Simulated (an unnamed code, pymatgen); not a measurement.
# Lattice constants of BiClO: measured and computed

BiClO, tetragonal, space group P4/nmm (No. 129), with a = 3.886 Å and c = 7.349 Å, as measured (doi:10.1021/cg4014366). The cell and the atoms were relaxed at zero pressure with six functionals in the unnamed code.

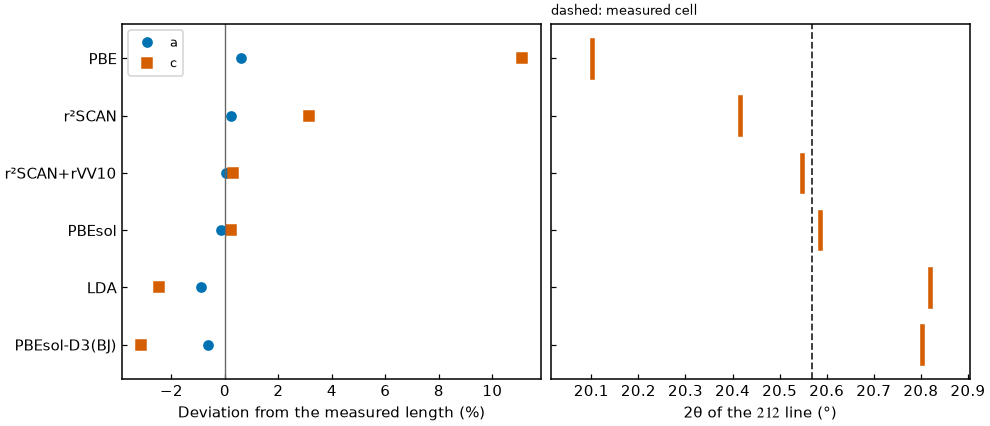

PBEsol comes closest to the measured volume (−0.1 %); PBEsol-D3(BJ) gives the smallest cell (−4.4 %) and PBE the largest (+12.5 %). LDA, PBEsol and PBE follow in their usual order: LDA binds most strongly, PBE least. The dispersion correction in PBEsol-D3(BJ) makes the cell's volume 4.3 % smaller than with PBEsol alone, most of all along c. In a powder pattern that matters: with Ag Kα radiation (0.5609 Å) the (212) line stands at 20.57° for the measured cell and between 20.10° and 20.82° for the computed ones. The computed cells leave out thermal expansion and zero-point motion, which usually make a real cell slightly larger; it was measured at 293 K.

| functional | a (Å) | c (Å) | volume (%) |
| --- | --- | --- | --- |
| measured | 3.886 | 7.349 |  |
| PBEsol-D3(BJ) | 3.860 | 7.118 | −4.4 |
| LDA | 3.851 | 7.168 | −4.2 |
| PBEsol | 3.879 | 7.366 | −0.1 |
| r²SCAN+rVV10 | 3.888 | 7.371 | +0.4 |
| r²SCAN | 3.894 | 7.580 | +3.6 |
| PBE | 3.909 | 8.165 | +12.5 |

Measured cost of the runs behind these results (BiClO), all on 4 threads of Arm Neoverse V1, shared host:

| program | run | level | atoms | k-mesh | cutoff | wall time |
| --- | --- | --- | --- | --- | --- | --- |
| pymatgen | X-ray powder pattern | – | – | – | – | 2.1 s |
| unnamed code | cell relaxation | PBEsol | 6 | 7×7×4 | 420 eV | 13 s |
| unnamed code | cell relaxation | PBE | 6 | 7×7×4 | 420 eV | 33 s |
| unnamed code | cell relaxation | LDA | 6 | 7×7×4 | 420 eV | 14 s |
| unnamed code | cell relaxation | r2SCAN | 6 | 7×7×4 | 500 eV | 26 s |
| unnamed code | cell relaxation | r2SCAN+rVV10 | 6 | 7×7×4 | 500 eV | 33 s |
| unnamed code | cell relaxation | PBEsol-D3(BJ) | 6 | 7×7×4 | 420 eV | 14 s |
